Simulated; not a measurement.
## The substitutional impurity Li_Si in SiC (F-43m) at charge −1

How does the lattice of SiC (F-43m) respond to Li_Si at charge −1, and which states lie at the filling edge? The model is a cell of 54 host atoms with 1 Si taken out and 1 Li put in.

Method: plane-wave PAW DFT, r2SCAN; relaxation and single points of a defect supercell at fixed charge in a uniform background.

## (1) Starting point

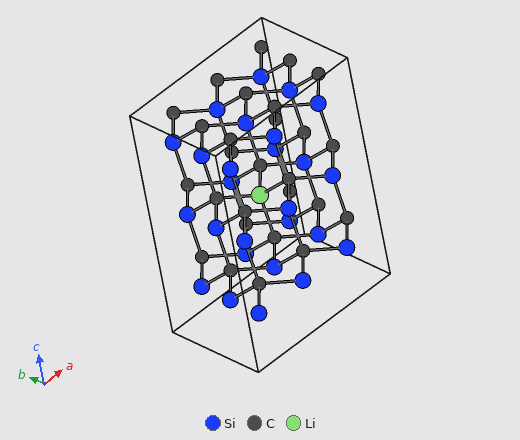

The cell as given, slightly off an axis (silicon blue, carbon dark grey, lithium green).

The cell holds 54 atoms: 26 Si, 27 C and 1 Li. Its edges and angles: a = 9.242 Å, b = 9.242 Å, c = 9.242 Å, α = 60.0°, β = 60.0°, γ = 60.0°. It derives from SiC (space group F-43m). Nearest the centre at fractional (0.333, 0.667, 0.667): Li35 at 0.00 Å, C30 at 1.89 Å, C34 at 1.89 Å, C36 at 1.89 Å, C18 at 1.89 Å, Si25 at 3.08 Å, Si23 at 3.08 Å, Si13 at 3.08 Å. The cell carries charge −1.

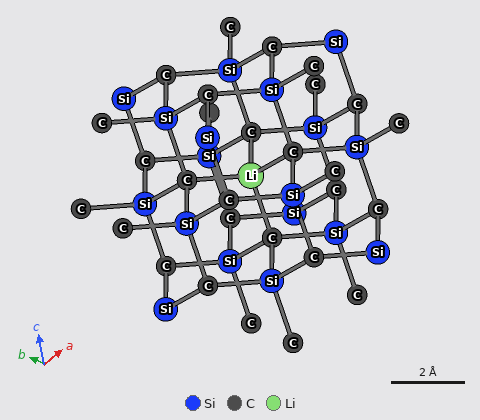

The atoms within 5 Å of the centre.

The host's dielectric constants go in as inputs: 7.06 for the electrons alone, 10.43 with the ions, computed on the host (DFPT, PBEsol, on the r2SCAN cell), and a cell off the functional's own equilibrium shifts the ionic part.

The cell's shortest repeat is 9.2 Å.

## (2) Relaxation, r2SCAN

Each atom starts 0.05 Å or so off its site in a random direction: a symmetric start keeps its symmetry, and would miss off-centre moves and Jahn–Teller distortions. Forces are taken on a 2×2×2 shifted mesh. The cell holds 1 electron more than the neutral one, with a uniform background that keeps it neutral on the whole.

qm1.relax/input.yaml

```yaml
crystal:
  lattice:
    - [0.0, 6.53488873, 6.53488873]
    - [6.53488873, 0.0, 6.53488873]
    - [6.53488873, 6.53488873, 0.0]
  atoms:
    - { symbol: Si, position: [0.0, 0.0, 0.0] }
    - { symbol: C, position: [0.08333333, 0.08333333, 0.08333333] }
    - { symbol: Si, position: [0.0, 0.0, 0.33333333] }
    - { symbol: C, position: [0.08333333, 0.08333333, 0.41666667] }
    - { symbol: Si, position: [0.0, 0.0, 0.66666667] }
    - { symbol: C, position: [0.08333333, 0.08333333, 0.75] }
    - { symbol: Si, position: [0.0, 0.33333333, 0.0] }
    - { symbol: C, position: [0.08333333, 0.41666667, 0.08333333] }
    - { symbol: Si, position: [0.0, 0.33333333, 0.33333333] }
    - { symbol: C, position: [0.08333333, 0.41666667, 0.41666667] }
    - { symbol: Si, position: [0.0, 0.33333333, 0.66666667] }
    - { symbol: C, position: [0.08333333, 0.41666667, 0.75] }
    - { symbol: Si, position: [0.0, 0.66666667, 0.0] }
    - { symbol: C, position: [0.08333333, 0.75, 0.08333333] }
    - { symbol: Si, position: [0.0, 0.66666667, 0.33333333] }
    - { symbol: C, position: [0.08333333, 0.75, 0.41666667] }
    - { symbol: Si, position: [0.0, 0.66666667, 0.66666667] }
    - { symbol: C, position: [0.08333333, 0.75, 0.75] }
    - { symbol: Si, position: [0.33333333, 0.0, 0.0] }
    - { symbol: C, position: [0.41666667, 0.08333333, 0.08333333] }
    - { symbol: Si, position: [0.33333333, 0.0, 0.33333333] }
    - { symbol: C, position: [0.41666667, 0.08333333, 0.41666667] }
    - { symbol: Si, position: [0.33333333, 0.0, 0.66666667] }
    - { symbol: C, position: [0.41666667, 0.08333333, 0.75] }
    - { symbol: Si, position: [0.33333333, 0.33333333, 0.0] }
    - { symbol: C, position: [0.41666667, 0.41666667, 0.08333333] }
    - { symbol: Si, position: [0.33333333, 0.33333333, 0.33333333] }
    - { symbol: C, position: [0.41666667, 0.41666667, 0.41666667] }
    - { symbol: Si, position: [0.33333333, 0.33333333, 0.66666667] }
    - { symbol: C, position: [0.41666667, 0.41666667, 0.75] }
    - { symbol: Si, position: [0.33333333, 0.66666667, 0.0] }
    - { symbol: C, position: [0.41666667, 0.75, 0.08333333] }
    - { symbol: Si, position: [0.33333333, 0.66666667, 0.33333333] }
    - { symbol: C, position: [0.41666667, 0.75, 0.41666667] }
    - { symbol: Li, position: [0.33333333, 0.66666667, 0.66666667] }
    - { symbol: C, position: [0.41666667, 0.75, 0.75] }
    - { symbol: Si, position: [0.66666667, 0.0, 0.0] }
    - { symbol: C, position: [0.75, 0.08333333, 0.08333333] }
    - { symbol: Si, position: [0.66666667, 0.0, 0.33333333] }
    - { symbol: C, position: [0.75, 0.08333333, 0.41666667] }
    - { symbol: Si, position: [0.66666667, 0.0, 0.66666667] }
    - { symbol: C, position: [0.75, 0.08333333, 0.75] }
    - { symbol: Si, position: [0.66666667, 0.33333333, 0.0] }
    - { symbol: C, position: [0.75, 0.41666667, 0.08333333] }
    - { symbol: Si, position: [0.66666667, 0.33333333, 0.33333333] }
    - { symbol: C, position: [0.75, 0.41666667, 0.41666667] }
    - { symbol: Si, position: [0.66666667, 0.33333333, 0.66666667] }
    - { symbol: C, position: [0.75, 0.41666667, 0.75] }
    - { symbol: Si, position: [0.66666667, 0.66666667, 0.0] }
    - { symbol: C, position: [0.75, 0.75, 0.08333333] }
    - { symbol: Si, position: [0.66666667, 0.66666667, 0.33333333] }
    - { symbol: C, position: [0.75, 0.75, 0.41666667] }
    - { symbol: Si, position: [0.66666667, 0.66666667, 0.66666667] }
    - { symbol: C, position: [0.75, 0.75, 0.75] }
  host:
    repeats: [3, 3, 3]
    atoms:
      - { symbol: Si, position: [0.0, 0.0, 0.0] }
      - { symbol: C, position: [0.25, 0.25, 0.25] }
total_charge: -1
basis:
  ecutwfc: 500
  xc_grid: 2
hamiltonian:
  xc: r2scan
  pseudopotentials: { kind: paw, paw: { folder: soft_1 } }
kpoints:
  mp_grid: { grid: [2, 2, 2], shift: [0.5, 0.5, 0.5] }
scf:
  occupations: { method: fixed }
  max_iter: 100
output:
  forces: true
  charged_corrections:
    epsilon: 7.06
    static_epsilon: 10.43
    defect_position: [0.333333, 0.666667, 0.666667]
relax:
  f_tol: 0.02
  max_steps: 80
  random_displacement: { amplitude: 0.05, seed: 8415 }
checkpoint:
  write: "../qm1.relax.run"
  compress: false
  write_wavefunctions: true
  write_every: 100000
```

On the command line:

```
> dft run input.yaml --threads 4 --pin off --max-ram 7536MiB --backend cpu --events-out ev --progress --plain --runs-dir out
```

Numbers of over 12 decimals in the logs are rounded to 6 here.

Output:

```text
[... repeated set-up lines and file paths are left out, and long positions are rounded to six places ...]
Engine: dft, x86_64-unknown-linux-gnu
Pseudopotentials: kind: paw
Pseudopotential: Si, paw, valence charge 4, recommended cutoff 500 eV (meta_gga), soft_1/Si.paw
Pseudopotential: C, paw, valence charge 4, recommended cutoff 500 eV (meta_gga), soft_1/C.paw
Pseudopotential: Li, paw, valence charge 3, recommended cutoff 500 eV (meta_gga), soft_1/Li.paw
Functional definition: r2SCAN
  parameter k0 = 0.174
  parameter k1 = 0.065
  parameter a1 = 4.9479
  exchange = r2scan_x(k0 = k0, k1 = k1, a1 = a1)
  correlation = r2scan_c
Crystal: 54 atoms, lattice volume = 558.142 Å³
Basis set: ecut = 500 eV, 14163 PW (Γ), exchange–correlation on 144×144×144 points (8 copies of the dense FFT grid, shifted against one another)
Bands: 162, of which v1, the nominal top of the filled ones, is band 108 counted from 1 (107 counted from 0)
Symmetry: 1 space group operations
k-points: 4 of 8 (time reversal used)
Non-local potential: Si, projectors of the file, l = 0: 2, l = 1: 2, l = 2: 1
Non-local potential: C, projectors of the file, l = 0: 2, l = 1: 2, l = 2: 1
Non-local potential: Li, projectors of the file, l = 0: 3, l = 1: 2, l = 2: 1
PAW form: soft (Blöchl's): semilocal exchange-correlation on the pseudo side does not see the compensation charge
PAW frozen core: Si, regenerated for the run's functional (the file was generated under x = pbe(κ = 0.804, μ = 0.219515), c = pbe(β = 0.066725))
PAW frozen core: C, regenerated for the run's functional (the file was generated under x = pbe(κ = 0.804, μ = 0.219515), c = pbe(β = 0.066725))
PAW one-centre angular grid: Si, 302 points (default); XC on 160 Gauss nodes
PAW one-centre angular grid: C, 302 points (default); XC on 219 of its mesh's 2255 points in the sphere
PAW one-centre angular grid: Li, 302 points (default); XC on 295 of its mesh's 2161 points in the sphere
Initial density: superposition of atomic densities (chi_scale 0.1, normalization cell, long waves kept (reshape's long-wave potential 0.05 eV rms))
Initial wavefunctions: pseudopotential atomic-orbital guess
Functional: x = r2scan, c = r2scan; τ floored in thin density (d = 2e-4 eV/Å³)
SCF iter   1: F=—  HF=-23642.761049 eV  |F-HF|=—  |Δ(HF+E_count)|=         —  Δρ=1.30e-1  dr2=1.22e2  dr2_τ=1.34e1  ethr=3.10e-3  ⟨swp⟩=5.0  Hψ=2250  notcnv=0  defer=206
preconditioner: auto → Resta (q_TF=auto, 2.329 Å⁻¹)  ε∞=3.9  [insulator: Δε(μ)=0.008 eV  Ē_g=13.493 eV  n_scr=112 (ndim 8)  ℏωp=23.0 eV  f_vac=0.000  ε∞_Penn≈3.9]
SCF iter   2: F=—  HF=-23613.334136 eV  |F-HF|=—  |Δ(HF+E_count)|=    2.94e1  Δρ=5.06e-2  dr2=1.43e1  dr2_τ=1.40e0  ethr=3.10e-3  ⟨swp⟩=4.2  Hψ=1233  notcnv=0  defer=206
SCF iter   3: F=—  HF=-23614.953830 eV  |F-HF|=—  |Δ(HF+E_count)|=    1.62e0  Δρ=2.96e-2  dr2=7.52e0  dr2_τ=4.34e-1  ethr=3.10e-3  ⟨swp⟩=3.0  Hψ=1061  notcnv=0  defer=206
SCF iter   4: F=—  HF=-23614.155734 eV  |F-HF|=—  |Δ(HF+E_count)|=   7.98e-1  Δρ=1.58e-2  dr2=1.77e0  dr2_τ=1.06e-1  ethr=3.10e-3  ⟨swp⟩=3.0  Hψ=679  notcnv=0  defer=207
SCF iter   5: F=—  HF=-23614.335121 eV  |F-HF|=—  |Δ(HF+E_count)|=   1.79e-1  Δρ=1.30e-2  dr2=1.92e0  dr2_τ=7.26e-2  ethr=8.21e-4  ⟨swp⟩=2.8  Hψ=697  notcnv=0  defer=208
SCF iter   6: F=—  HF=-23614.235824 eV  |F-HF|=—  |Δ(HF+E_count)|=   9.93e-2  Δρ=7.62e-3  dr2=6.23e-1  dr2_τ=2.14e-2  ethr=8.21e-4  ⟨swp⟩=2.0  Hψ=464  notcnv=0  defer=204
SCF iter   7: F=—  HF=-23614.212991 eV  |F-HF|=—  |Δ(HF+E_count)|=   2.28e-2  Δρ=6.55e-3  dr2=5.11e-1  dr2_τ=1.69e-2  ethr=2.89e-4  ⟨swp⟩=2.0  Hψ=522  notcnv=0  defer=207
SCF iter   8: F=—  HF=-23614.199335 eV  |F-HF|=—  |Δ(HF+E_count)|=   1.37e-2  Δρ=4.66e-3  dr2=2.54e-1  dr2_τ=1.14e-3  ethr=2.37e-4  ⟨swp⟩=1.0  Hψ=515  notcnv=0  defer=191
SCF iter   9: F=—  HF=-23614.204966 eV  |F-HF|=—  |Δ(HF+E_count)|=   5.63e-3  Δρ=6.04e-3  dr2=4.31e-1  dr2_τ=1.21e-2  ethr=1.17e-4  ⟨swp⟩=2.0  Hψ=461  notcnv=0  defer=191
SCF iter  10: F=—  HF=-23614.198341 eV  |F-HF|=—  |Δ(HF+E_count)|=   6.63e-3  Δρ=3.48e-3  dr2=1.46e-1  dr2_τ=1.16e-3  ethr=1.17e-4  ⟨swp⟩=1.0  Hψ=457  notcnv=0  defer=191
SCF iter  11: F=—  HF=-23614.194629 eV  |F-HF|=—  |Δ(HF+E_count)|=   3.71e-3  Δρ=5.63e-4  dr2=3.49e-3  dr2_τ=2.73e-4  ethr=6.76e-5  ⟨swp⟩=1.0  Hψ=457  notcnv=0  defer=191
SCF iter  12: F=—  HF=-23614.194269 eV  |F-HF|=—  |Δ(HF+E_count)|=   3.60e-4  Δρ=2.19e-4  dr2=4.89e-4  dr2_τ=1.22e-5  ethr=1.62e-6  ⟨swp⟩=1.8  Hψ=611  notcnv=0  defer=192
SCF iter  13: F=—  HF=-23614.194264 eV  |F-HF|=—  |Δ(HF+E_count)|=   4.59e-6  Δρ=1.90e-4  dr2=4.13e-4  dr2_τ=8.47e-6  ethr=2.26e-7  ⟨swp⟩=2.0  Hψ=636  notcnv=0  defer=192
SCF iter  14: F=—  HF=-23614.194271 eV  |F-HF|=—  |Δ(HF+E_count)|=   6.74e-6  Δρ=2.77e-4  dr2=8.47e-4  dr2_τ=2.08e-5  ethr=1.91e-7  ⟨swp⟩=1.0  Hψ=457  notcnv=0  defer=192
SCF iter  15: F=—  HF=-23614.194258 eV  |F-HF|=—  |Δ(HF+E_count)|=   1.24e-5  Δρ=1.40e-4  dr2=2.18e-4  dr2_τ=6.18e-7  ethr=1.91e-7  ⟨swp⟩=1.0  Hψ=457  notcnv=0  defer=192
SCF iter  16: F=—  HF=-23614.194256 eV  |F-HF|=—  |Δ(HF+E_count)|=   2.22e-6  Δρ=6.12e-5  dr2=4.13e-5  dr2_τ=2.09e-6  ethr=1.01e-7  ⟨swp⟩=1.0  Hψ=457  notcnv=0  defer=192
SCF iter  17: F=—  HF=-23614.194256 eV  |F-HF|=—  |Δ(HF+E_count)|=   3.43e-7  Δρ=3.23e-5  dr2=1.16e-5  dr2_τ=4.10e-8  ethr=1.91e-8  ⟨swp⟩=1.0  Hψ=457  notcnv=0  defer=192
SCF iter  18: F=-23614.194255 eV  HF=-23614.194256 eV  |F-HF|=4.15e-7  |Δ(HF+E_count)|=   1.69e-7  Δρ=6.62e-6  dr2=5.03e-7  dr2_τ=6.97e-9  ethr=4.63e-9  ⟨swp⟩=3.0  Hψ=1265  notcnv=0
SCF 1 converged in 18 iterations: F = -23614.194255 eV  dr2 = 5.03e-7
  greatest PAW one-centre occupation: 0.999 electrons in one spin orbital (limit 2), on the Li atom at site 34 (counted from 0), in its partial waves of l = 0
relax step   1: F+E_penalty+E_count = -23614.19425526 eV  Δ(F+E_penalty+E_count) = +0.000e0 eV  max|allowed force component| = 2.389e0 eV/Å  Δτ_max = 0.0000 Å  (18 SCF iters, dr2 threshold 1.00e-5 eV, accepted)
[... the SCF cycles and remarks between the steps are left out from here to the last step ...]
relax step   2: F+E_penalty+E_count = -23615.94304053 eV  Δ(F+E_penalty+E_count) = -1.749e0 eV  max|allowed force component| = 1.381e0 eV/Å  Δτ_max = 0.1113 Å  (15 SCF iters, dr2 threshold 1.00e-4 eV, accepted)
relax step   3: F+E_penalty+E_count = -23616.47616381 eV  Δ(F+E_penalty+E_count) = -5.331e-1 eV  max|allowed force component| = 2.115e-1 eV/Å  Δτ_max = 0.0994 Å  (18 SCF iters, dr2 threshold 1.00e-4 eV, accepted)
[...]
SCF iter  26: F=—  HF=-23616.504469 eV  |F-HF|=—  |Δ(HF+E_count)|=   1.36e-7  Δρ=2.35e-4  dr2=6.82e-4  dr2_τ=8.32e-6  ethr=1.41e-7  ⟨swp⟩=1.0  Hψ=457  notcnv=0  defer=191
SCF iter  27: F=—  HF=-23616.504472 eV  |F-HF|=—  |Δ(HF+E_count)|=   2.73e-6  Δρ=1.44e-4  dr2=2.57e-4  dr2_τ=3.51e-6  ethr=1.41e-7  ⟨swp⟩=1.0  Hψ=457  notcnv=0  defer=191
SCF iter  28: F=—  HF=-23616.504482 eV  |F-HF|=—  |Δ(HF+E_count)|=   9.98e-6  Δρ=5.97e-5  dr2=4.41e-5  dr2_τ=6.85e-7  ethr=1.19e-7  ⟨swp⟩=1.0  Hψ=457  notcnv=0  defer=191
SCF iter  29: F=—  HF=-23616.504249 eV  |F-HF|=—  |Δ(HF+E_count)|=   2.33e-4  Δρ=3.65e-5  dr2=1.65e-5  dr2_τ=3.30e-7  ethr=2.04e-8  ⟨swp⟩=1.0  Hψ=601  notcnv=0  defer=191
SCF iter  30: F=—  HF=-23616.504249 eV  |F-HF|=—  |Δ(HF+E_count)|=   2.91e-8  Δρ=1.03e-5  dr2=1.32e-6  dr2_τ=2.69e-8  ethr=7.63e-9  ⟨swp⟩=1.0  Hψ=457  notcnv=0  defer=191
SCF iter  31: F=—  HF=-23616.504249 eV  |F-HF|=—  |Δ(HF+E_count)|=   7.88e-9  Δρ=1.06e-5  dr2=1.36e-6  dr2_τ=3.16e-8  ethr=6.12e-10  ⟨swp⟩=1.2  Hψ=530  notcnv=0  defer=191
SCF iter  32: F=—  HF=-23616.504249 eV  |F-HF|=—  |Δ(HF+E_count)|=   1.79e-9  Δρ=6.64e-6  dr2=5.28e-7  dr2_τ=1.22e-8  ethr=6.12e-10  ⟨swp⟩=1.0  Hψ=457  notcnv=0  defer=191
SCF iter  33: F=—  HF=-23616.504249 eV  |F-HF|=—  |Δ(HF+E_count)|=  9.82e-10  Δρ=9.87e-6  dr2=1.17e-6  dr2_τ=2.61e-8  ethr=2.44e-10  ⟨swp⟩=1.0  Hψ=457  notcnv=0  defer=191
SCF iter  34: F=—  HF=-23616.504249 eV  |F-HF|=—  |Δ(HF+E_count)|=   7.54e-9  Δρ=2.01e-5  dr2=4.99e-6  dr2_τ=1.14e-7  ethr=2.44e-10  ⟨swp⟩=1.0  Hψ=457  notcnv=0  defer=191  recentre
SCF iter  35: F=—  HF=-23616.504249 eV  |F-HF|=—  |Δ(HF+E_count)|=   9.59e-9  Δρ=3.15e-5  dr2=1.22e-5  dr2_τ=2.95e-7  ethr=2.44e-10  ⟨swp⟩=1.0  Hψ=457  notcnv=0  defer=191
SCF iter  36: F=—  HF=-23616.504249 eV  |F-HF|=—  |Δ(HF+E_count)|=   8.05e-9  Δρ=2.07e-5  dr2=5.29e-6  dr2_τ=9.95e-8  ethr=2.44e-10  ⟨swp⟩=1.0  Hψ=457  notcnv=0  defer=191
SCF iter  37: F=—  HF=-23616.504249 eV  |F-HF|=—  |Δ(HF+E_count)|=   8.30e-9  Δρ=3.51e-6  dr2=1.48e-7  dr2_τ=4.53e-9  ethr=2.44e-10  ⟨swp⟩=1.0  Hψ=457  notcnv=0  defer=191
SCF iter  38: F=-23616.504249 eV  HF=-23616.504249 eV  |F-HF|=3.86e-8  |Δ(HF+E_count)|=    0.00e0  Δρ=2.00e-6  dr2=4.69e-8  dr2_τ=7.79e-10  ethr=4.63e-11  ⟨swp⟩=2.0  Hψ=1096  notcnv=0
SCF 8 converged in 38 iterations: F = -23616.504249 eV  dr2 = 4.69e-8
relax step   8: F+E_penalty+E_count = -23616.50424876 eV  Δ(F+E_penalty+E_count) = -2.801e-4 eV  max|allowed force component| = 1.612e-2 eV/Å  Δτ_max = 0.0044 Å  (38 SCF iters, accepted)
NSCF: frozen V_eff on 4 k-points
the band table was solved once a step of the walk had ended and its energy, with any forces and stress, was formed, with the checks that follow a solve (3756 applications of the Hamiltonian). They found nothing against the state; [...]
iter 1 solved again at ethr=3.23e-11 eV; its pass at ethr=3.10e-3 eV (dr2=6.98e-8 eV) is discarded
SCF iter   1: F=—  HF=-23616.504249 eV  |F-HF|=—  |Δ(HF+E_count)|=         —  Δρ=2.00e-6  dr2=4.70e-8  dr2_τ=7.81e-10  ethr=3.23e-11  ⟨swp⟩=1.0  Hψ=1812  notcnv=0
SCF iter   2: F=—  HF=-23616.504250 eV  |F-HF|=—  |Δ(HF+E_count)|=   9.49e-7  Δρ=2.30e-4  dr2=6.50e-4  dr2_τ=1.48e-5  ethr=2.18e-11  ⟨swp⟩=4.0  Hψ=1668  notcnv=0  recentre
SCF iter   3: F=-23616.504249 eV  HF=-23616.504249 eV  |F-HF|=4.58e-8  |Δ(HF+E_count)|=   9.49e-7  Δρ=2.12e-6  dr2=5.51e-8  dr2_τ=1.30e-9  ethr=2.18e-11  ⟨swp⟩=2.2  Hψ=1882  notcnv=0
SCF 9 converged in 3 iterations: F = -23616.504249 eV  dr2 = 5.51e-8
NSCF: frozen V_eff on 4 k-points
the band table was solved once a step of the walk had ended and its energy, with any forces and stress, was formed, with the checks that follow a solve (2398 applications of the Hamiltonian). They found nothing against the state; [...]
SCF converged after 3 iterations
Free energy (F): -23616.504249 eV
Harris-Foulkes:  -23616.504249 eV  (|F-HF|=4.58e-8)
Internal energy: -23616.504249 eV  (E = F + TS)
E sigma→0 (E₀):  -23616.504249 eV
Fermi energy:    9.841844 eV
--- Per-component energies (eV) ---
  E_band       = 568.489241
  E_kinetic    = 3600.519010
  E_local      = -2717.356695  (includes V_loc(G=0)·N_el)
  E_nonlocal   = 1154.308174
  E_hartree    = 905.585238
  E_xc         = -2703.180209
  E_vxc        = -3154.228414  (∫ρ·V_xc dr)
  E_paw        = -16245.539068  (= ΣΔE_a)
  E_vpaw       = -273.440465  (= ΣTr[D̂ρ^β])
  E_aug_tail   = 0.000517  (compensation charges beyond the density's cutoff)
  E_vtau       = 147.516722  (kinetic-family band-sum trace: ∫τ·v_τ [+ j·A + Jᵃ·Aᵃ] dr)
  E_ewald      = -7608.185060
  E_core_change = -2.656155  (= ΣΔE_core)
  E_smearing   = -0.000000  (= −TS)
  E_closure    = -0.000000  (closes the sum)
  E_deformation_potential = -17.921059  (in the stress; not in F)
  Σ components = -23616.504249   (vs F -23616.504249, Δ=0.00e0)
--- Forces (eV/Å), atoms counted from 1 ---
  atom   1  Si     0.00017012    -0.00265905     0.00144899
  atom   2  C     -0.00100783    -0.00029185     0.00239115
  [... 2 atoms left out ...]
  atom   5  Si     0.00317126    -0.00505655    -0.01590400
  [... 7 atoms left out ...]
  atom  13  Si    -0.00493656    -0.00592926    -0.00000581
  [... 4 atoms left out ...]
  atom  18  C      0.00164457     0.00818902     0.01371991
  [... 4 atoms left out ...]
  atom  23  Si     0.00790318    -0.00428196     0.00126157
  [... 6 atoms left out ...]
  atom  30  C     -0.00602267    -0.00091933     0.01066367
  atom  31  Si     0.00161227    -0.00315018    -0.00680495
  [... 2 atoms left out ...]
  atom  34  C     -0.00562278     0.00638060    -0.00644814
  atom  35  Li    -0.00124375    -0.00517493    -0.00513873
  atom  36  C      0.01406842     0.00198540     0.00183973
  [... 16 atoms left out ...]
  atom  53  Si    -0.01026804     0.00650554     0.00370641
  [... 1 atom left out ...]
  max |Σ_I F_I| component: 1.16e-3 eV/Å
--- Charged-cell corrections in eV (Makov–Payne, q = -1.000 e, ε = 10.430) ---
  F (periodic)     = -23616.504249  (uncorrected; the corrections below are reported, never added to it)
  E_corr1          = +0.242156  (monopole, q²α_M/2εL)
  F Makov-Payne    = -23616.262093  (F + E_corr1; no measured alignment; for a localised charge, not one spread in a band: unchecked)
  no potential alignment in this run, which stands beside a crystal: run the host's input off dft write-host-input, and read the two finished runs by dft place-levels (neither reads a slab, a wire or a sheet, whose cell leaves a vacuum)
--- Band table (eV) ---
  k-point 0: bands = ["-35.2404", "-6.9208", "-5.8414", "-5.1824", [... 154 left out ...] "18.0099", "18.0601", "18.0617", "18.2723"]
  k-point 1: bands = ["-35.2404", "-6.5722", "-6.1817", "-5.8428", [... 154 left out ...] "17.7726", "17.8019", "17.9296", "18.0189"]
  [... further k-points left out ...]
--- Relaxed structure (8 steps of the walk, 8 accepted, 0 SCFs on fresh bases) ---
  F+E_penalty+E_count = -23616.50424876 eV   max|allowed force component| = 1.612e-2 eV/Å
  atoms:
    - { symbol: Si, position: [0.000579, -0.000294, -0.000611] }
    - { symbol: C, position: [0.083622, 0.083176, 0.083461] }
    [... 2 atoms left out ...]
    - { symbol: Si, position: [0.002700, -0.001589, 0.666832] }
    [... 7 atoms left out ...]
    - { symbol: Si, position: [0.002357, 0.665938, -0.000515] }
    [... 4 atoms left out ...]
    - { symbol: C, position: [0.059883, 0.756740, 0.758622] }
    [... 4 atoms left out ...]
    - { symbol: Si, position: [0.335318, -0.004023, 0.667923] }
    [... 6 atoms left out ...]
    - { symbol: C, position: [0.422407, 0.393659, 0.756956] }
    - { symbol: Si, position: [0.335090, 0.668899, -0.005590] }
    [... 2 atoms left out ...]
    - { symbol: C, position: [0.425134, 0.757086, 0.394109] }
    - { symbol: Li, position: [0.340457, 0.662664, 0.670853] }
    - { symbol: C, position: [0.421815, 0.757641, 0.754231] }
    [... 16 atoms left out ...]
    - { symbol: Si, position: [0.661640, 0.669282, 0.667732] }
    [... 1 atom left out ...]
```

Wall time 6.5 min (4 threads of Intel Xeon Platinum 8259CL at 2.50GHz (Skylake/Cascade Lake), shared host); peak memory 2.8 GiB.

(Continued in part 2 of 2.)

[Logs are printed without paths, hosts, clocks, repeated set-up lines and the standing remarks that a program may print on its own settings, such as how far it seeks lower states.]

[Hosts, paths, dates, database ids (printed as entryN), source tags and the programs' standing remarks are cut or masked in the printed files.]

[A defect's name tells the site on which it was built; relaxed atoms can leave that site.]

[For some hosts the program warned that the k-mesh of the response run may be too coarse for force constants and the static dielectric constant; such warnings are not shown here.]
